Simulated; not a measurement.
# Neighbours in HfS₂, shell by shell

HfS₂ in the trigonal space group P3̄m1, a = 3.593 Å and c = 5.946 Å. This is the relaxed structure, by PBEsol.

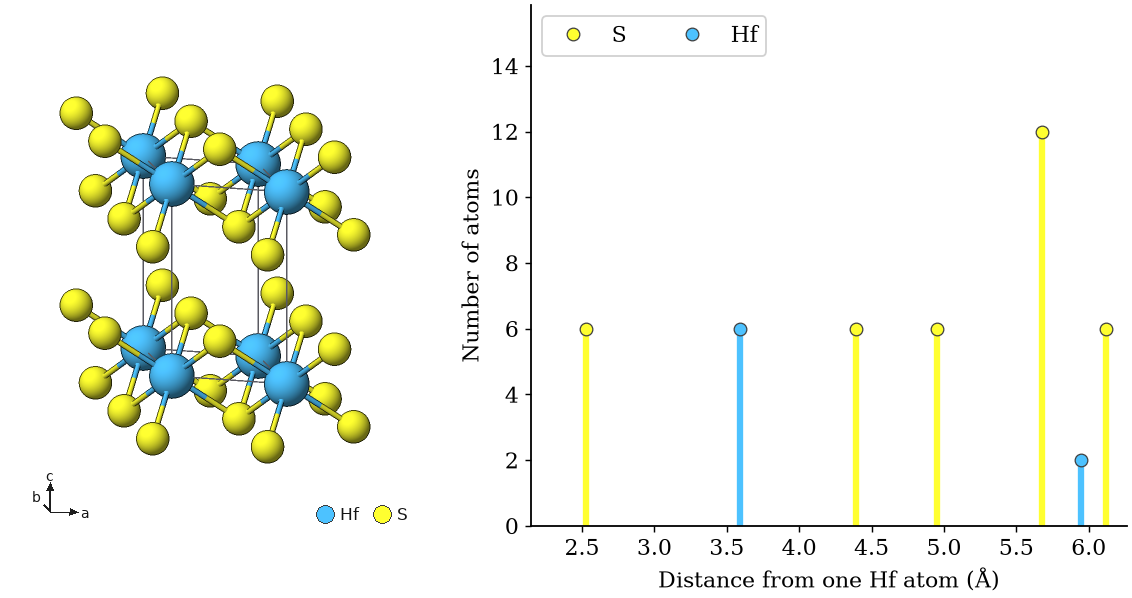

Counting outward from one Hf, the atoms come in shells: 6 S at 2.53 Å, 6 Hf at 3.59 Å, 6 S at 4.39 Å and 6 S at 4.95 Å. These are the distances at which a pair distribution function of the crystal peaks. The nearest other Hf atoms lie 3.59 Å away, 1.42 times as far as the first shell.

| distance (Å) | element | atoms |
| --- | --- | --- |
| 2.530 | S | 6 |
| 3.593 | Hf | 6 |
| 4.394 | S | 6 |
| 4.952 | S | 6 |
| 5.676 | S | 12 |
| 5.946 | Hf | 2 |
| 6.118 | S | 6 |

Measured cost: 7.5 s on 4 threads of AMD EPYC 9R14 (Zen 4), shared host (cell relaxation, PBEsol, HfS2, 3 atoms, k-mesh 9×9×4, cutoff 600 eV).
